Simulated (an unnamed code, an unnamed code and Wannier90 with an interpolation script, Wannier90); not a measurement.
# Germanium (Fd-3m, 2 atoms a cell): quasiparticle bands by Wannier interpolation, part 2 of 3

G0W0 gives levels on a mesh alone; what do the bands of Germanium (Fd-3m, 2 atoms a cell) look like between the points?

unnamed code; r2SCAN, Wannier functions and G0W0, plane waves, PAW. Known limits of the many-body steps: not at the basis limit; mesh may overstate the screening; no spin-orbit coupling; coarse k mesh.

So far. Step 2 (r2SCAN bands): The gap is direct, at Γ.

**4. Wannier functions by Wannier90 (Ge:4s Ge:4p) on 16×16×16**

Localised functions give a small Hamiltonian that interpolates between mesh points at no cost.

This step: maximally localised Wannier functions from the overlaps of r2SCAN states (plane waves, PAW).

Contents of w.win:

```
num_iter = 1200
conv_tol = 1.0e-8
conv_window = 5
dis_num_iter = 4000
dis_conv_tol = 1.0e-8
dis_mix_ratio = 0.7
write_hr = true
use_ws_distance = false
num_print_cycles = 50
! dft wannier90 interface
! projections by site (counted from 0) and shell: 0 4S, 1 4S, 0 4P, 1 4P
! states of the run's bands (counted from 1): 1-22
num_bands = 22
num_wann  = 8
dis_win_min = -5.07
dis_win_max = 19.51
dis_froz_min = -5.07
dis_froz_max = 11.02
guiding_centres = true

begin unit_cell_cart
Ang
                      0.0                  2.82891                  2.82891
                  2.82891                      0.0                  2.82891
                  2.82891                  2.82891                      0.0
end unit_cell_cart

begin atoms_frac
Ge                       0.5                      0.5                      0.5
Ge                      0.75                     0.75                     0.75
end atoms_frac

mp_grid = 16 16 16

[... the mesh's points ...]
```

On the command line:

```
$ OMP_NUM_THREADS=1 mpirun -n 8 wannier90.x w > wannier90.x.log
```

Numbers of over 12 decimals in the logs are rounded to 6 here.

Log:

```text
TEM
                                    ------

                              Lattice Vectors (Ang)
                    a_1     0.000000   2.828910   2.828910
                    a_2     2.828910   0.000000   2.828910
                    a_3     2.828910   2.828910   0.000000

                   Unit Cell Volume:      45.27802  (Ang^3)

                        Reciprocal-Space Vectors (Ang^-1)
                    b_1    -1.110531   1.110531   1.110531
                    b_2     1.110531  -1.110531   1.110531
                    b_3     1.110531   1.110531  -1.110531

 *----------------------------------------------------------------------------*
 |   Site       Fractional Coordinate          Cartesian Coordinate (Ang)     |
 +----------------------------------------------------------------------------+
 | ge   1   0.50000   0.50000   0.50000   |    2.82891   2.82891   2.82891    |
 | ge   2   0.75000   0.75000   0.75000   |    4.24336   4.24336   4.24336    |
 *----------------------------------------------------------------------------*
                                ------------
                                K-POINT GRID
                                ------------

             Grid size = 16 x 16 x 16      Total points = 4096

 *---------------------------------- MAIN ------------------------------------*
 |  Number of Wannier Functions               :                 8             |
 |  Number of Objective Wannier Functions     :                 8             |
 |  Number of input Bloch states              :                22             |
 |  Output verbosity (1=low, 5=high)          :                 1             |
 |  Timing Level (1=low, 5=high)              :                 1             |
 |  Optimisation (0=memory, 3=speed)          :                 3             |
 |  Length Unit                               :               Ang             |
 |  Post-processing setup (write *.nnkp)      :                 F             |
 |  Using Gamma-only branch of algorithms     :                 F             |
 *----------------------------------------------------------------------------*
 *------------------------------- WANNIERISE ---------------------------------*
 |  Total number of iterations                :              1200             |
 |  Number of CG steps before reset           :                 5             |
 |  Trial step length for line search         :             2.000             |
 |  Convergence tolerence                     :         0.100E-07             |
 |  Convergence window                        :                 5             |
 |  Iterations between writing output         :                50             |
 |  Iterations between backing up to disk     :               100             |
 |  Write r^2_nm to file                      :                 F             |
 |  Write xyz WF centres to file              :                 F             |
 |  Write on-site energies <0n|H|0n> to file  :                 F             |
 |  Use guiding centre to control phases      :                 T             |
 |  Use phases for initial projections        :                 F             |
 |  Iterations before starting guiding centres:                 0             |
 |  Iterations between using guiding centres  :                 1             |
 *----------------------------------------------------------------------------*
 *------------------------------- DISENTANGLE --------------------------------*
 |  Using band disentanglement                :                 T             |
 |  Total number of iterations                :              4000             |
 |  Mixing ratio                              :             0.700             |
 |  Convergence tolerence                     :         1.000E-08             |
 |  Convergence window                        :                 3             |
 *----------------------------------------------------------------------------*
 *-------------------------------- PLOTTING ----------------------------------*
 |  Plotting Hamiltonian in WF basis          :                 T             |
 *----------------------------------------------------------------------------*

 *---------------------------------- K-MESH ----------------------------------*
 +----------------------------------------------------------------------------+
 |                    Distance to Nearest-Neighbour Shells                    |
 |                    ------------------------------------                    |
 |          Shell             Distance (Ang^-1)          Multiplicity         |
 |          -----             -----------------          ------------         |
 |             1                   0.120219                      8            |
 |             2                   0.138816                      6            |
 |             3                   0.196316                     12            |
 |             4                   0.230201                     24            |
 |             5                   0.240437                      8            |
 |             6                   0.277633                      6            |
 |             7                   0.302543                     24            |
 |             8                   0.310403                     24            |
[...]
+----------------------------------------------------------------------------+
   Number of target bands to extract:    8

                   Unitarised projection of Wannier functions
                   ------------------------------------------
   A_mn = <psi_m|g_n> --> S = A.A^+ --> U = S^-1/2.A
   In dis_project... done
   Using an inner window (linner = T)
   In dis_proj_froz... done

                   Extraction of optimally-connected subspace
                   ------------------------------------------
 +---------------------------------------------------------------------+<-- DIS
 |  Iter     Omega_I(i-1)      Omega_I(i)      Delta (frac.)           |<-- DIS
 +---------------------------------------------------------------------+<-- DIS
       1      29.41045515      25.56558497       1.504E-01    <-- DIS
       2      26.21504022      24.02224678       9.128E-02    <-- DIS
       3      24.43387378      23.03877876       6.055E-02    <-- DIS
      50      19.76587304      19.76517601       3.527E-05    <-- DIS
     100      19.76230561      19.76229515       5.293E-07    <-- DIS
     150      19.76229126      19.76229088       1.930E-08    <-- DIS

             <<<      Delta < 1.000E-08  over  3 iterations     >>>
             <<< Disentanglement convergence criteria satisfied >>>

        Final Omega_I    19.76229087 (Ang^2)

 +----------------------------------------------------------------------------+

 Writing checkpoint file w.chk... done

 *------------------------------- WANNIERISE ---------------------------------*
 +--------------------------------------------------------------------+<-- CONV
 | Iter  Delta Spread     RMS Gradient      Spread (Ang^2)            |<-- CONV
 +--------------------------------------------------------------------+<-- CONV

 ------------------------------------------------------------------------------
 Initial State
  WF centre and spread    1  (  2.828910,  2.828910,  2.828910 )     2.82197559
  WF centre and spread    2  (  4.243365,  4.243365,  4.243365 )     2.82197559
  WF centre and spread    3  (  2.828910,  2.828910,  2.828910 )     3.81317531
  WF centre and spread    4  (  2.828910,  2.828910,  2.828910 )     3.81317531
  WF centre and spread    5  (  2.828910,  2.828910,  2.828910 )     3.81317531
  WF centre and spread    6  (  4.243365,  4.243365,  4.243365 )     3.81317531
  WF centre and spread    7  (  4.243365,  4.243365,  4.243365 )     3.81317531
  WF centre and spread    8  (  4.243365,  4.243365,  4.243365 )     3.81317531
  Sum of centres and spreads ( 28.289100, 28.289100, 28.289100 )    28.52300303

      0     0.285E+02     0.0000000000       28.5230030301       4.03  <-- CONV
        O_D=      0.2179295 O_OD=      8.5427827 O_TOT=     28.5230030 <-- SPRD
 ------------------------------------------------------------------------------
 Cycle:      1
  WF centre and spread    1  (  2.828910,  2.828910,  2.828910 )     2.71418027
  WF centre and spread    2  (  4.243365,  4.243365,  4.243365 )     2.71418027
[...]
Sum of centres and spreads ( 28.289100, 28.289100, 28.289100 )    28.18525529

      1    -0.338E+00     0.1977009668       28.1852552936       4.09  <-- CONV
        O_D=      0.1897641 O_OD=      8.2332004 O_TOT=     28.1852553 <-- SPRD
 Delta: O_D= -0.2816544E-01 O_OD= -0.3095823E+00 O_TOT= -0.3377477E+00 <-- DLTA
 ------------------------------------------------------------------------------
 Cycle:     50
[...]
Sum of centres and spreads ( 28.289100, 28.289100, 28.289100 )    26.36586550

     50    -0.356E-04     0.0026409489       26.3658655034       6.51  <-- CONV
        O_D=      0.1581393 O_OD=      6.4454354 O_TOT=     26.3658655 <-- SPRD
 Delta: O_D= -0.8763406E-05 O_OD= -0.2685050E-04 O_TOT= -0.3561390E-04 <-- DLTA
 ------------------------------------------------------------------------------
 Cycle:    100
[...]
Sum of centres and spreads ( 28.289100, 28.289100, 28.289100 )    26.36566466

    100    -0.618E-07     0.0000792852       26.3656646627       8.74  <-- CONV
        O_D=      0.1582594 O_OD=      6.4451144 O_TOT=     26.3656647 <-- SPRD
 Delta: O_D=  0.4675168E-06 O_OD= -0.5292843E-06 O_TOT= -0.6176749E-07 <-- DLTA
 ------------------------------------------------------------------------------

             <<<     Delta < 1.000E-08  over  5 iterations     >>>
             <<< Wannierisation convergence criteria satisfied >>>

 Final State
[...]
WF centre and spread    4  (  2.828910,  2.828910,  2.828910 )     3.84500702
  WF centre and spread    5  (  2.828910,  2.828910,  2.828910 )     3.84500702
  WF centre and spread    6  (  4.243365,  4.243365,  4.243365 )     3.84500702
  WF centre and spread    7  (  4.243365,  4.243365,  4.243365 )     3.84500702
  WF centre and spread    8  (  4.243365,  4.243365,  4.243365 )     3.84500702
  Sum of centres and spreads ( 28.289100, 28.289100, 28.289100 )    26.36566412

         Spreads (Ang^2)       Omega I      =    19.762290870
        ================       Omega D      =     0.158263520
                               Omega OD     =     6.445109730
    Final Spread (Ang^2)       Omega Total  =    26.365664120
 ------------------------------------------------------------------------------

 Writing checkpoint file w.chk... done

 *---------------------------------------------------------------------------*
 |                               PLOTTING                                    |
 *---------------------------------------------------------------------------*

 All done: wannier90 exiting
```

This step gave:

```
gauge-invariant spread     : 19.76 Å²
diagonal spread            : 0.1583 Å²
off-diagonal spread        : 6.445 Å²
total spread               : 26.37 Å²
disentanglement steps      : 163
r.m.s. interpolation error : 0.001078 eV
r.m.s. error near the gap  : 0.001689 eV
```

Near the gap the model misses directly solved bands by 1.7 meV r.m.s. and by 10 meV at most in the window tested. This tests the starting bands, not the corrections carried with them.

Wannier functions, by row:

| function | x (Å) | y (Å) | z (Å) | spread (Å²) | nearest atom | distance (Å) |
| --- | --- | --- | --- | --- | --- | --- |
| 1 | 2.829 | 2.829 | 2.829 | 1.648 | Ge1 | 0 |
| 2 | 4.243 | 4.243 | 4.243 | 1.648 | Ge2 | 0 |
| 3 | 2.829 | 2.829 | 2.829 | 3.845 | Ge1 | 0 |
| 4 | 2.829 | 2.829 | 2.829 | 3.845 | Ge1 | 0 |
| 5 | 2.829 | 2.829 | 2.829 | 3.845 | Ge1 | 0 |
| 6 | 4.243 | 4.243 | 4.243 | 3.845 | Ge2 | 0 |
| 7 | 4.243 | 4.243 | 4.243 | 3.845 | Ge2 | 0 |
| 8 | 4.243 | 4.243 | 4.243 | 3.845 | Ge2 | 0 |

Frozen up to 2.64 eV; above it the model need not follow the bands. The electronic bands at the labelled points (eV, zero at the valence-band top):

| point | band 11 | band 12 | band 13 | band 14 | band 15 | band 16 | band 17 | band 18 |
| --- | --- | --- | --- | --- | --- | --- | --- | --- |
| Γ | -13.30 | 0.00 | 0.00 | 0.00 | 0.44 | 2.73 | 2.73 | 2.73 |
| X | -9.21 | -9.21 | -3.22 | -3.22 | 0.98 | 0.98 | 10.13 | 10.13 |
| U | -9.71 | -8.59 | -4.50 | -2.76 | 1.41 | 4.65 | 7.74 | 7.84 |
| jump to K | -9.71 | -8.59 | -4.50 | -2.76 | 1.41 | 4.65 | 7.74 | 7.84 |
| Γ | -13.30 | 0.00 | 0.00 | 0.00 | 0.44 | 2.73 | 2.73 | 2.73 |
| L | -11.10 | -7.86 | -1.48 | -1.48 | 0.46 | 4.00 | 4.00 | 7.68 |
| W | -9.11 | -9.11 | -4.05 | -4.05 | 4.70 | 4.70 | 5.06 | 5.06 |
| X | -9.21 | -9.21 | -3.22 | -3.22 | 0.98 | 0.98 | 10.13 | 10.13 |

The same for Kohn-Sham, solved directly:

| point | band 11 | band 12 | band 13 | band 14 | band 15 | band 16 | band 17 | band 18 |
| --- | --- | --- | --- | --- | --- | --- | --- | --- |
| Γ | -13.30 | 0.00 | 0.00 | 0.00 | 0.44 | 2.73 | 2.73 | 2.73 |
| X | -9.21 | -9.21 | -3.22 | -3.22 | 0.98 | 0.98 | 10.13 | 10.13 |
| U | -9.71 | -8.59 | -4.50 | -2.76 | 1.41 | 4.43 | 7.74 | 7.84 |
| K | -9.71 | -8.59 | -4.50 | -2.76 | 1.41 | 4.43 | 7.74 | 7.84 |
| Γ | -13.30 | 0.00 | 0.00 | 0.00 | 0.44 | 2.73 | 2.73 | 2.73 |
| L | -11.10 | -7.86 | -1.48 | -1.48 | 0.46 | 4.00 | 4.00 | 7.68 |
| W | -9.11 | -9.11 | -4.05 | -4.05 | 4.70 | 4.70 | 5.06 | 5.06 |
| X | -9.21 | -9.21 | -3.22 | -3.22 | 0.98 | 0.98 | 10.13 | 10.13 |

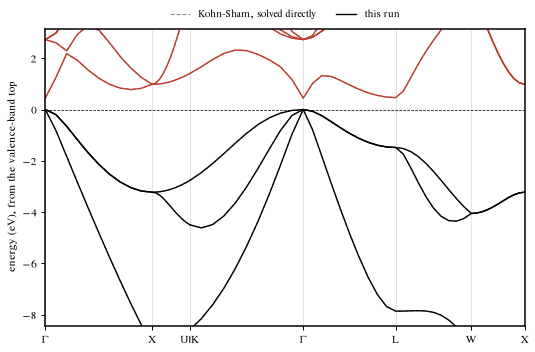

Electronic bands along the path; lines of filled and empty bands in two colours; dashed: Kohn-Sham, solved directly.

**5. G0W0 at every point of the mesh: 8×8×8 mesh, 208 empty bands, screening to 160 eV**

G0W0 replaces the xc potential by the self-energy, built once from these orbitals. Only a window of levels is corrected, while the sums run over the empty bands that the input names.

This step: G0W0 on r2SCAN, plane waves, PAW.

Contents of input.yaml:

```yaml
crystal:
  lattice:
    - [0.0, 2.82891, 2.82891]
    - [2.82891, 0.0, 2.82891]
    - [2.82891, 2.82891, 0.0]
  atoms:
    - { symbol: Ge, position: [0.5, 0.5, 0.5] }
    - { symbol: Ge, position: [0.75, 0.75, 0.75] }
kpoints:
  mp_grid: { grid: [8, 8, 8] }
hamiltonian:
  xc: r2scan
scf:
  occupations: { method: fixed }
gw:
  n_empty_bands: 208
  ecut_chi: 160.0
  qp_bands: [v4, c2]
  screening: { model: contour_deformation }
```

On the command line:

```
$ dft run input.yaml --threads 12 --pin off --max-ram 22118MiB --backend cpu --events-out ev --progress --plain --runs-dir out
```

Log:

```text
[...]
Crystal: 2 atoms, lattice volume = 45.278 Å³
Basis set: ecut = 500 eV, 1139 PW (Γ), exchange–correlation on 120×120×120 points (64 copies of the dense FFT grid, shifted against one another)
Bands: 18, of which v1, the nominal top of the filled ones, is band 14 counted from 1 (13 counted from 0)
Symmetry: 48 space group operations
[...]
k-points: 29 of 512
[...]
SCF iter   1: F=—  HF=-8605.794697 eV  |F-HF|=—  |Δ(HF+E_count)|=         —  Δρ=6.49e-3  dr2=5.98e-3  dr2_τ=4.60e-3  ethr=1.77e-3  ⟨swp⟩=4.7  Hψ=2083  notcnv=0  defer=48
[...]
SCF iter   6: F=-8605.804477 eV  HF=-8605.804477 eV  |F-HF|=1.66e-10  |Δ(HF+E_count)|=   1.12e-8  Δρ=8.43e-7  dr2=1.78e-10  dr2_τ=1.29e-11  ethr=3.96e-11  ⟨swp⟩=2.8  Hψ=2098  notcnv=0
SCF 1 converged in 6 iterations: F = -8605.804477 eV  dr2 = 1.78e-10
[...]
G₀W₀ screening: q 1/29
[... further progress lines ...]
SCF converged after 6 iterations
Free energy (F): -8605.804477 eV
[...]
Internal energy: -8605.804477 eV  (E = F + TS)
E sigma→0 (E₀):  -8605.804477 eV
Fermi energy:    8.379692 eV
[...]
--- Band table (eV; the first three rows and the last of 29) ---
  k-point 0: bands = [... 10 lower, -4.9196, 8.3797, 8.3797, 8.3797, 8.8236, 11.1056, 11.1056, 11.1056]
  k-point 1: bands = [... 10 lower, -4.7198, 6.0476, 8.0281, 8.0281, 9.7127, 11.5774, 11.5774, 12.1754]
  k-point 2: bands = [... 10 lower, -4.1399, 3.5514, 7.4507, 7.4507, 9.3379, 12.2495, 12.2495, 14.4897]
  k-point 28: bands = [... 10 lower, -0.7278, -0.7278, 4.3263, 4.3263, 13.0817, 13.0817, 13.4439, 13.4439]
--- G₀W₀: contour deformation, 8 samples at zero and on the imaginary axis and 4 off it, 512 q-points, 208 empty bands' worth ---
  eigenvalues of the whole cell's RPA ε∞ on this k-mesh (on a slab, of 1 + 4πα/V) = 47.4229, 47.4229, 47.4229; static W/v taken at q = 0 is 0.021087
  bands read: the sum over 222 bands ends inside a degenerate multiplet in 2 slots, whose members it reads at an even weight; the widest, k=0: bands 221 to 223 (counted from 1) at 2/3 each
    ik  band        ε_KS         Σx   Σc(E_QP)       V_xc       Z   E_QP_lin       E_QP  E_QP is
     0    11     -4.9196   -20.0348     6.0781   -13.9880  0.6263    -4.8883    -4.8883  root
     0    12      8.3797   -15.3988     0.4372   -14.6449  0.7659     8.0553     8.0630  root
     0    13      8.3797   -15.3988     0.4372   -14.6449  0.7659     8.0553     8.0630  root
     0    14      8.3797   -15.3988     0.4372   -14.6449  0.7659     8.0553     8.0630  root
     0    15      8.8236   -13.1154    -3.7331   -16.9622  0.7682     8.9378     8.9373  root
     0    16     11.1056    -8.4638    -4.0673   -12.5791  0.7551    11.1537    11.1536  root
     1    11     -4.7198   -20.0024     5.9990   -14.0273  0.6286    -4.6959    -4.6959  root
     1    12      6.0476   -16.1780     0.9098   -15.0210  0.7458     5.7965     5.8006  root
     1    13      8.0281   -15.1811     0.5161   -14.3567  0.7636     7.7126     7.7198  root
     1    14      8.0281   -15.1811     0.5161   -14.3567  0.7636     7.7126     7.7198  root
     1    15      9.7127   -10.9363    -3.7265   -14.7119  0.7655     9.7618     9.7617  root
     1    16     11.5774    -8.5995    -4.1950   -12.8264  0.7503    11.6094    11.6093  root
     2    11     -4.1399   -19.9261     5.7617   -14.1630  0.6391    -4.1413    -4.1413  root
     2    12      3.5514   -16.9963     2.3162   -14.4538  0.7082     3.3222     3.3252  root
[...]
28    12     -0.7278   -19.4030     4.3081   -14.9950  0.6858    -0.8283    -0.8278  root
    28    13      4.3263   -14.5528     2.0896   -12.1534  0.7150     4.0088     4.0166  root
    28    14      4.3263   -14.5528     2.0896   -12.1534  0.7150     4.0088     4.0166  root
    28    15     13.0817    -8.3207    -5.0443   -13.3281  0.7286    13.0449    13.0448  root
    28    16     13.0817    -8.3207    -5.0443   -13.3281  0.7286    13.0449    13.0448  root
```

The job ended after 12 min (12 threads; peak memory 1.3 GiB; 53 min of CPU time).

Numbers from this step:

| Quantity | Value |
| --- | --- |
| bands summed | 222 |
| RPA ε∞ on this mesh (eigenvalues) | 47.42, 47.42, 47.42 |
| plane waves in the screening matrix | 181 |
| q-points in the mesh | 512 |
| G0W0 gap on the mesh | 0.7750 eV |
| k of the valence top | 0, 0, 0 |
| k of the conduction bottom | 0, 0, -0.5 |
| starting gap on the mesh | 0.4439 eV |
| Z at the valence top | 0.7659 |
| Z at the conduction bottom | 0.7708 |
| least direct G0W0 gap on the computed points | 0.8743 eV |

The gap on the mesh goes from 0.44 eV to 0.78 eV, a correction of +0.33 eV, though a band edge has moved to another state.

(Continued in part 3 of 3.)

[Paths, hosts, dates, memory and timing lines, banners, echoed tables and standing remarks are left out of the program output.]

[Logs are printed without paths, hosts, clocks, repeated set-up lines and the standing remarks that a program may print on its own settings, such as how far it seeks lower states.]

[Runs of the session that timed out or met a known fault of the program may be left out.]

[Hosts, paths, dates, database ids (printed as entryN), source tags and the programs' standing remarks are cut or masked in the printed files.]
